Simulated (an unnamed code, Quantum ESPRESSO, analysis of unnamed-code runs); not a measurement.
# H_i (+1) in CaC₂ (C2/m): what the highest mode of the displaced atoms depends on

Aim: to see which settings move the highest mode of the displaced atoms of H_i in CaC₂ (C2/m) at charge +1, by how much and at what price.

Plane-wave PAW DFT in the unnamed code at the zone centre of each supercell. After a relaxation a few atoms at the defect (those nearest to its light atom or its centre) are displaced, the others held, and the harmonic modes are solved. Times come from shared hosts of several kinds and count the displaced-atom runs alone. These are calculated values, not measurements.

The space group named is that of the starting entry; the relaxed host can have a higher one. Starting site of the defect: antibonding, by C. In the base set-up the atom that carries the highest mode (H) ends with C at 1.12, C at 1.94, Ca at 2.25, C at 2.33 and Ca at 2.43 Å as nearest neighbours. The structures are local minima reached from one kind of start; other sites or distortions can lie lower, and none is compared here.

## (1) Size of the cell

Images of the defect overlap, and the zone centre samples the host's bands coarsely; both fade as cells grow, though unevenly, since the sampling depends on the cell's shape. All at PBEsol, 420 eV.

```csv
host atoms (repeat),highest modes (cm⁻¹),highest lies on,atoms displaced,wall time × threads,note
24 (7.6 Å),"2664, 1831, 1344","H25, share 0.76",6,27 s × 4,
48 (7.6 Å),"2745, 1839, 1338","H49, share 0.80",5,41 s × 4,
108 (11.3 Å),"2746, 1839, 1345","H109, share 0.79",5,9.3 min × 4,
144 (12.0 Å),"2743, 1838, 1344","H145, share 0.79",5,9.6 min × 4,
```

Over cells of 24 to 144 atoms the highest mode of the displaced atoms lies between 2664 and 2746 cm⁻¹, ends at 2743 and is within about 10 cm⁻¹ of the last value from 48 atoms on.

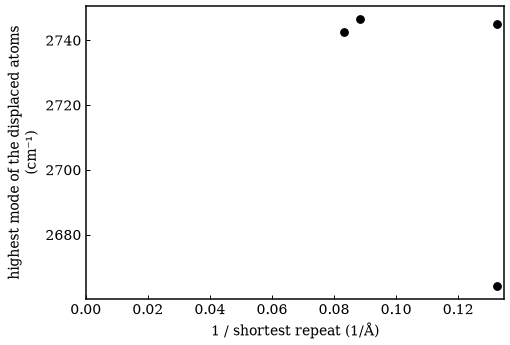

The highest mode of the displaced atoms against the inverse repeat of the cell.

## (2) Plane-wave cutoff

The host’s cell is kept, and all else is run anew at each cutoff; differences of energies settle sooner than total energies. 48 host atoms, PBEsol.

```csv
cutoff (eV),highest modes (cm⁻¹),highest lies on,atoms displaced,wall time × threads,note
280,"2683, 1796, 1302","H49, share 0.80",5,43 s × 4,
340,"2723, 1832, 1333","H49, share 0.80",5,49 s × 4,
420,"2745, 1839, 1338","H49, share 0.80",5,41 s × 4,
520,"2748, 1839, 1338","H49, share 0.80",5,46 s × 4,
700,"2749, 1839, 1338","H49, share 0.80",5,2.8 min × 4,
```

Against the cutoff it is within about 10 cm⁻¹ of the last value from 420 eV on. The lowest cutoff compared, 280 eV, is off by 67 cm⁻¹.

## (3) Functional

Each functional has its own host cell and relaxed structures. 48 host atoms. r2SCAN runs at 500 eV.

```csv
functional,highest modes (cm⁻¹),highest lies on,atoms displaced,wall time × threads,note
LDA,"2665, 1849, 1358","H49, share 0.77",6,48 s × 4,
PBEsol,"2745, 1839, 1338","H49, share 0.80",5,41 s × 4,
r2SCAN,"3004, 1906, 1369","H49, share 0.83",5,1.7 min × 4,grid coarser than the program advises
```

The functionals span 339 cm⁻¹, from LDA (2665) to r2SCAN (3004).

## (4) Another program

The same cell of 48 host atoms and the same functional (PBEsol) in Quantum ESPRESSO 7.5, with its own relaxed host cell, other potentials and other cutoffs, and force constants from separate displaced runs.

```csv
"program, potentials",highest modes (cm⁻¹),highest lies on,atoms displaced,wall time × threads,note
"unnamed code, own PAW","2745, 1839, 1338","H49, share 0.80",5,41 s × 4,
"Quantum ESPRESSO, GBRV 1.5 PBEsol, 45 Ry","2729, 1346, 1310","H49, share 0.85",4,–,
```

The other program lies 16 cm⁻¹ from the unnamed code; potentials, lattice constants, where each relaxation ended and which atoms were displaced all go into that.

## (5) Number of displaced atoms

A local mode needs only the atoms that take part in it. 48 host atoms, PBEsol.

```csv
asked for,highest modes (cm⁻¹),highest lies on,atoms displaced,wall time × threads,note
1,"2556, 1151, 603","H49, share 1.00",1,13 s × 4,
2,"2722, 1302, 1154","H49, share 0.85",2,23 s × 4,
4,"2722, 1338, 1303","H49, share 0.85",4,45 s × 4,
5,"2745, 1839, 1338","H49, share 0.80",5,41 s × 4,
8,"2745, 1875, 1839","H49, share 0.80",8,82 s × 4,
14,"2745, 1875, 1873","H49, share 0.80",14,2.2 min × 4,
```

Against the number of displaced atoms the highest mode is within about 10 cm⁻¹ of the last value from 5 atoms on. The lower modes can settle later.

## (6) What came out

| Quantity | Value |
| --- | --- |
| highest mode of the displaced atoms, largest cell compared (144 atoms, PBEsol) | 2743 cm⁻¹ |
| spread over the cutoffs | 67 cm⁻¹ |
| spread over these functionals | 339 cm⁻¹ |
| largest distance of the other program from the unnamed code | 16 cm⁻¹ |

**Reading.** Among the rows shown, the highest mode of the displaced atoms spans, largest first: the local or semilocal functional (339 cm⁻¹), the number of displaced atoms (189 cm⁻¹), the cell (size and shape) (82 cm⁻¹), the cutoff (67 cm⁻¹) and program and potentials (16 cm⁻¹). Each range rests on a few rows, one of which can set it, so near ranges are not ranked by this. Harmonic modes with the far atoms held. The modes aren't set against the host's spectrum here; a mode inside it is discrete only because the far atoms are held. Rows marked as unlike the base differ from it in neighbours, bond lengths or modes: another site, or the same one much changed. They are left out of the comparisons, so the ranges can understate what a setting does, and which structure lies lower wasn't compared. The number of displaced atoms differs between some rows, which moves the lower modes more than the highest. 2 more set-ups of this series ran and are not shown (cell of 192 atoms, program PseudoDojo 0.4.1 SR PBEsol standard): failed, did not pass the tests of state used here, repeated a row, stood alone in its kind, or finished and is held back. With them the ranges can be wider and the order can change.

Wall times in the study that this comes from, which may hold more runs than are used here, on shared hosts:

| program | run | level | formula | atoms | charge | k-mesh | cutoff | hardware | runs | wall time |
| --- | --- | --- | --- | --- | --- | --- | --- | --- | --- | --- |
| unnamed code | SCF | PBEsol | CaC2 | 6 to 48 | 0 | 1×1×1 to 8×8×4 | 700 eV | 4 threads of AMD EPYC 7R43 (Zen 3) | 3 | 4.2 to 9.4 s each |
| unnamed code | relaxation of atoms | PBEsol | CaC2; Ca16HC32 | 48 to 49 | 0 to +1 | 1×1×1 | 700 eV | 4 threads of AMD EPYC 7R43 (Zen 3) | 4 | 13 to 74 s each |
| unnamed code | SCF, from a saved state | PBEsol | Ca16HC32 | 49 | +1 | 1×1×1 | 700 eV | 4 threads of AMD EPYC 7R43 (Zen 3) | 1 | 5.6 s |
| unnamed code | SCF, from a saved state | PBEsol, spin-polarised | Ca16HC32 | 49 | 0 | 1×1×1 | 700 eV | 4 threads of AMD EPYC 7R43 (Zen 3) | 1 | 21 s |
| unnamed code | SCF and bands | PBEsol | CaC2 | 6 | 0 | 8×8×4 | 700 eV | 4 threads of AMD EPYC 7R43 (Zen 3) | 1 | 12 s |
| unnamed code | place-levels (post-processing) | PBEsol | Ca16HC32 | 49 | 0 | – | – | 4 threads of AMD EPYC 7R43 (Zen 3) | 1 | 0.17 s |
| unnamed code | phonons of some atoms, from a saved state | PBEsol | Ca16HC32 | 49 | +1 | 1×1×1 | 700 eV | 4 threads of AMD EPYC 7R43 (Zen 3) | 1 | 2.8 min |
| unnamed code | cell relaxation | PBEsol | CaC2 | 6 | 0 | 8×8×4 | 420 eV | 4 threads of Arm Neoverse V2 | 1 | 15 s |
| unnamed code | DFPT phonons | PBEsol | CaC2 | 6 | 0 | 7×7×4 | 420 eV | 4 threads of Arm Neoverse V2 | 1 | 1.8 min |
| unnamed code | relaxation of atoms | PBEsol | Ca36HC72; CaC2 | 6 to 109 | 0 to +1 | 1×1×1 to 3×3×2 | 420 eV | 4 threads of Arm Neoverse V1 | 2 | 1.1 s to 3.3 min each |
| unnamed code | write-host-input (post-processing) | PBEsol | CaC2 | 6 | 0 | – | – | 4 threads of Arm Neoverse V1 | 2 | 0.38 to 0.43 s each |
| unnamed code | SCF, from a saved state | PBEsol | Ca36HC72 | 109 | +1 | 1×1×1 | 420 eV | 4 threads of Arm Neoverse V1 | 1 | 18 s |
| unnamed code | SCF, from a saved state | PBEsol, spin-polarised | Ca36HC72 | 109 | 0 | 1×1×1 | 420 eV | 4 threads of Arm Neoverse V1 | 1 | 63 s |
| unnamed code | SCF and bands | PBEsol | CaC2 | 6 | 0 | 3×3×2 | 420 eV | 4 threads of Arm Neoverse V1 | 1 | 4.8 s |
| unnamed code | place-levels (post-processing) | PBEsol | Ca36HC72 | 109 | 0 | – | – | 4 threads of Arm Neoverse V1 | 1 | 0.19 s |
| unnamed code | phonons of some atoms, from a saved state | PBEsol | Ca36HC72 | 109 | +1 | 1×1×1 | 420 eV | 4 threads of Arm Neoverse V1 | 1 | 9.3 min |
| unnamed code | SCF | PBEsol | CaC2 | 6 to 108 | 0 | 1×1×1 to 8×8×4 | 340 eV to 420 eV | 4 threads of Intel Xeon 6975P-C (Granite Rapids) | 8 | 0.49 to 5.2 s each |
| unnamed code | relaxation of atoms | PBEsol | CaC2; Ca16HC32 | 24 to 108 | 0 to +1 | 1×1×1 | 340 eV to 420 eV | 4 threads of Intel Xeon 6975P-C (Granite Rapids) | 8 | 2.5 to 28 s each |
| unnamed code | SCF | PBEsol | CaC2 | 6 to 144 | 0 | 1×1×1 to 8×8×4 | 420 eV | 4 threads of Intel Xeon Platinum 8559C (Emerald Rapids) | 2 | 1.1 to 15 s each |
| unnamed code | relaxation of atoms | PBEsol | CaC2; Ca48HC96 | 6 to 145 | 0 to +1 | 1×1×1 to 4×3×2 | 420 eV | 4 threads of Intel Xeon Platinum 8559C (Emerald Rapids) | 4 | 1.1 s to 4 min each |
| unnamed code | write-host-input (post-processing) | PBEsol | CaC2 | 6 | 0 | – | – | 4 threads of Intel Xeon Platinum 8559C (Emerald Rapids) | 1 | 0.41 s |
| unnamed code | SCF, from a saved state | PBEsol | Ca48HC96 | 145 | +1 | 1×1×1 | 420 eV | 4 threads of Intel Xeon Platinum 8559C (Emerald Rapids) | 1 | 19 s |
| unnamed code | SCF, from a saved state | PBEsol, spin-polarised | Ca48HC96 | 145 | 0 | 1×1×1 | 420 eV | 4 threads of Intel Xeon Platinum 8559C (Emerald Rapids) | 1 | 64 s |
| unnamed code | SCF and bands | PBEsol | CaC2 | 6 | 0 | 4×3×2 | 420 eV | 4 threads of Intel Xeon Platinum 8559C (Emerald Rapids) | 1 | 5.5 s |
| unnamed code | place-levels (post-processing) | PBEsol | Ca48HC96 | 145 | 0 | – | – | 4 threads of Intel Xeon Platinum 8559C (Emerald Rapids) | 1 | 0.18 s |
| unnamed code | DFPT phonons | PBEsol | CaC2 | 6 | 0 | 7×7×3 | 420 eV | 4 threads of Intel Xeon Platinum 8559C (Emerald Rapids) | 1 | 45 s |
| unnamed code | phonons of some atoms, from a saved state | PBEsol | Ca48HC96 | 145 | +1 | 1×1×1 | 420 eV | 4 threads of Intel Xeon Platinum 8559C (Emerald Rapids) | 1 | 9.6 min |
| unnamed code | write-host-input (post-processing) | PBEsol | CaC2 | 6 | 0 | – | – | 4 threads of Intel Xeon 6975P-C (Granite Rapids) | 3 | 0.23 to 0.28 s each |
| unnamed code | SCF, from a saved state | PBEsol | Ca16HC32 | 49 | +1 | 1×1×1 | 340 eV to 420 eV | 4 threads of Intel Xeon 6975P-C (Granite Rapids) | 2 | 1.4 to 1.8 s each |
| unnamed code | SCF, from a saved state | PBEsol, spin-polarised | Ca16HC32 | 49 | 0 | 1×1×1 | 340 eV to 420 eV | 4 threads of Intel Xeon 6975P-C (Granite Rapids) | 2 | 4.6 to 6.2 s each |
| unnamed code | SCF and bands | PBEsol | CaC2 | 6 | 0 | 8×8×4 | 340 eV to 420 eV | 4 threads of Intel Xeon 6975P-C (Granite Rapids) | 2 | 3.2 to 3.7 s each |
| unnamed code | phonons of some atoms, from a saved state | PBEsol | Ca16HC32 | 49 | +1 | 1×1×1 | 340 eV to 420 eV | 4 threads of Intel Xeon 6975P-C (Granite Rapids) | 6 | 13 s to 2.2 min each |
| unnamed code | SCF | PBEsol | CaC2 | 6 to 48 | 0 | 1×1×1 to 8×8×4 | 420 eV to 520 eV | 4 threads of AMD EPYC 9R45 (Zen 5) | 6 | 0.72 to 2.5 s each |
| unnamed code | relaxation of atoms | PBEsol | CaC2; Ca16HC32 | 48 to 49 | 0 to +1 | 1×1×1 | 420 eV to 520 eV | 4 threads of AMD EPYC 9R45 (Zen 5) | 8 | 3.3 to 19 s each |
| unnamed code | SCF, from a saved state | PBEsol | Ca16HC32 | 49 | +1 | 1×1×1 | 420 eV to 520 eV | 4 threads of AMD EPYC 9R45 (Zen 5) | 2 | 1.6 s each |
| unnamed code | SCF, from a saved state | PBEsol, spin-polarised | Ca16HC32 | 49 | 0 | 1×1×1 | 420 eV to 520 eV | 4 threads of AMD EPYC 9R45 (Zen 5) | 2 | 4.7 to 5.2 s each |
| unnamed code | SCF and bands | PBEsol | CaC2 | 6 | 0 | 8×8×4 | 420 eV to 520 eV | 4 threads of AMD EPYC 9R45 (Zen 5) | 2 | 2.7 to 2.9 s each |
| unnamed code | place-levels (post-processing) | PBEsol | Ca16HC32 | 49 | 0 | – | – | 4 threads of AMD EPYC 9R45 (Zen 5) | 2 | 0.11 s each |
| unnamed code | phonons of some atoms, from a saved state | PBEsol | Ca16HC32 | 49 | +1 | 1×1×1 | 420 eV to 520 eV | 4 threads of AMD EPYC 9R45 (Zen 5) | 2 | 41 to 46 s each |
| unnamed code | relaxation of atoms | PBEsol | Ca8HC16; CaC2; Ca16HC32 | 12 to 49 | 0 to +1 | 1×1×1 to 1×1×2 | 280 eV to 420 eV | 4 threads of Intel Xeon Platinum 8488C (Sapphire Rapids) | 6 | 2.1 to 17 s each |
| unnamed code | write-host-input (post-processing) | PBEsol | CaC2 | 6 | 0 | – | – | 4 threads of Intel Xeon Platinum 8488C (Sapphire Rapids) | 4 | 0.29 to 0.37 s each |
| unnamed code | SCF and bands | PBEsol | CaC2 | 6 | 0 | 8×8×4 | 280 eV to 420 eV | 4 threads of Intel Xeon Platinum 8488C (Sapphire Rapids) | 3 | 3.8 to 5 s each |
| unnamed code | SCF, from a saved state | PBEsol | Ca8HC16; Ca16HC32 | 25 to 49 | +1 | 1×1×1 to 2×2×2 | 280 eV to 420 eV | 4 threads of Intel Xeon Platinum 8488C (Sapphire Rapids) | 2 | 1.5 to 5.3 s each |
| unnamed code | SCF, from a saved state | PBEsol, spin-polarised | Ca8HC16; Ca16HC32 | 25 to 49 | 0 | 1×1×1 to 2×2×2 | 280 eV to 420 eV | 4 threads of Intel Xeon Platinum 8488C (Sapphire Rapids) | 2 | 4.5 to 10 s each |
| unnamed code | SCF | PBEsol | CaC2 | 6 to 48 | 0 | 1×1×1 to 8×8×4 | 280 eV to 420 eV | 4 threads of Intel Xeon Platinum 8488C (Sapphire Rapids) | 4 | 1.2 to 6.6 s each |
| unnamed code | place-levels (post-processing) | PBEsol | Ca8HC16; Ca16HC32 | 25 to 49 | 0 | – | – | 4 threads of Intel Xeon Platinum 8488C (Sapphire Rapids) | 3 | 0.07 to 0.14 s each |
| unnamed code | phonons of some atoms, from a saved state | PBEsol | Ca8HC16; Ca16HC32 | 25 to 49 | +1 | 1×1×1 | 280 eV to 420 eV | 4 threads of Intel Xeon Platinum 8488C (Sapphire Rapids) | 2 | 27 to 43 s each |
| unnamed code | relaxation of atoms | LDA | Ca16HC32; CaC2 | 48 to 49 | 0 to +1 | 1×1×1 | 420 eV | 4 threads of Intel Xeon 6975P-C (Granite Rapids) | 2 | 5.7 to 17 s each |
| unnamed code | write-host-input (post-processing) | LDA | CaC2 | 6 | 0 | – | – | 4 threads of Intel Xeon 6975P-C (Granite Rapids) | 1 | 0.27 s |
| unnamed code | SCF | LDA | Ca16HC32; CaC2 | 48 to 49 | 0 to +1 | 1×1×1 | 420 eV | 4 threads of Intel Xeon 6975P-C (Granite Rapids) | 2 | 2.9 to 3.2 s each |
| unnamed code | SCF | LDA, spin-polarised | Ca16HC32 | 49 | 0 | 1×1×1 | 420 eV | 4 threads of Intel Xeon 6975P-C (Granite Rapids) | 1 | 5.3 s |
| unnamed code | SCF and bands | LDA | CaC2 | 6 | 0 | 9×9×4 | 420 eV | 4 threads of Intel Xeon 6975P-C (Granite Rapids) | 1 | 3.9 s |
| unnamed code | place-levels (post-processing) | LDA | Ca16HC32 | 49 | 0 | – | – | 4 threads of Intel Xeon 6975P-C (Granite Rapids) | 1 | 0.12 s |
| unnamed code | DFPT phonons | LDA | CaC2 | 6 | 0 | 7×7×4 | 420 eV | 4 threads of Intel Xeon 6975P-C (Granite Rapids) | 1 | 45 s |
| unnamed code | phonons of some atoms, from a saved state | LDA | Ca16HC32 | 49 | +1 | 1×1×1 | 420 eV | 4 threads of Intel Xeon 6975P-C (Granite Rapids) | 1 | 48 s |
| unnamed code | cell relaxation | LDA | CaC2 | 6 | 0 | 8×8×4 | 420 eV | 4 threads of Intel Xeon Platinum 8488C (Sapphire Rapids) | 1 | 13 s |
| unnamed code | SCF | LDA | CaC2 | 6 to 48 | 0 | 1×1×1 to 8×8×4 | 420 eV | 4 threads of Intel Xeon Platinum 8488C (Sapphire Rapids) | 2 | 1.2 to 1.6 s each |
| unnamed code | relaxation of atoms | LDA | CaC2 | 48 | 0 | 1×1×1 | 420 eV | 4 threads of Intel Xeon Platinum 8488C (Sapphire Rapids) | 1 | 7.9 s |
| unnamed code | place-levels (post-processing) | PBEsol | Ca16HC32 | 49 | 0 | – | – | 4 threads of Intel Xeon 6975P-C (Granite Rapids) | 1 | 0.12 s |
| unnamed code | write-host-input (post-processing) | PBEsol | CaC2 | 6 | 0 | – | – | 4 threads of AMD EPYC 9R45 (Zen 5) | 2 | 0.17 to 0.2 s each |
| unnamed code | relaxation of atoms | r2SCAN | Ca16HC32; CaC2 | 48 to 49 | 0 to +1 | 1×1×1 | 500 eV | 4 threads of Intel Xeon 6975P-C (Granite Rapids) | 3 | 13 to 48 s each |
| unnamed code | write-host-input (post-processing) | r2SCAN | CaC2 | 6 | 0 | – | – | 4 threads of Intel Xeon 6975P-C (Granite Rapids) | 2 | 0.25 to 0.31 s each |
| unnamed code | SCF, from a saved state | r2SCAN | Ca16HC32 | 49 | +1 | 1×1×1 | 500 eV | 4 threads of Intel Xeon 6975P-C (Granite Rapids) | 1 | 3 s |
| unnamed code | SCF, from a saved state | r2SCAN, spin-polarised | Ca16HC32 | 49 | 0 | 1×1×1 | 500 eV | 4 threads of Intel Xeon 6975P-C (Granite Rapids) | 1 | 16 s |
| unnamed code | SCF | r2SCAN | CaC2 | 6 to 48 | 0 | 1×1×1 to 8×8×4 | 500 eV | 4 threads of Intel Xeon 6975P-C (Granite Rapids) | 3 | 1.9 to 5 s each |
| unnamed code | SCF and bands | r2SCAN | CaC2 | 6 | 0 | 8×8×4 | 500 eV | 4 threads of Intel Xeon 6975P-C (Granite Rapids) | 1 | 6.8 s |
| unnamed code | place-levels (post-processing) | r2SCAN | Ca16HC32 | 49 | 0 | – | – | 4 threads of Intel Xeon 6975P-C (Granite Rapids) | 1 | 0.12 s |
| unnamed code | phonons of some atoms, from a saved state | r2SCAN | Ca16HC32 | 49 | +1 | 1×1×1 | 500 eV | 4 threads of Intel Xeon 6975P-C (Granite Rapids) | 1 | 1.7 min |
| unnamed code | cell relaxation | r2SCAN | CaC2 | 6 | 0 | 8×8×4 | 500 eV | 4 threads of Arm Neoverse N1 | 1 | 50 s |

Each time is that of one step. Some steps read the files of earlier runs, which need not all be listed here.

[Logs are printed without paths, hosts, clocks, repeated set-up lines and the standing remarks that a program may print on its own settings, such as how far it seeks lower states.]

[Hosts, paths, dates, database ids (printed as entryN), source tags and the programs' standing remarks are cut or masked in the printed files.]
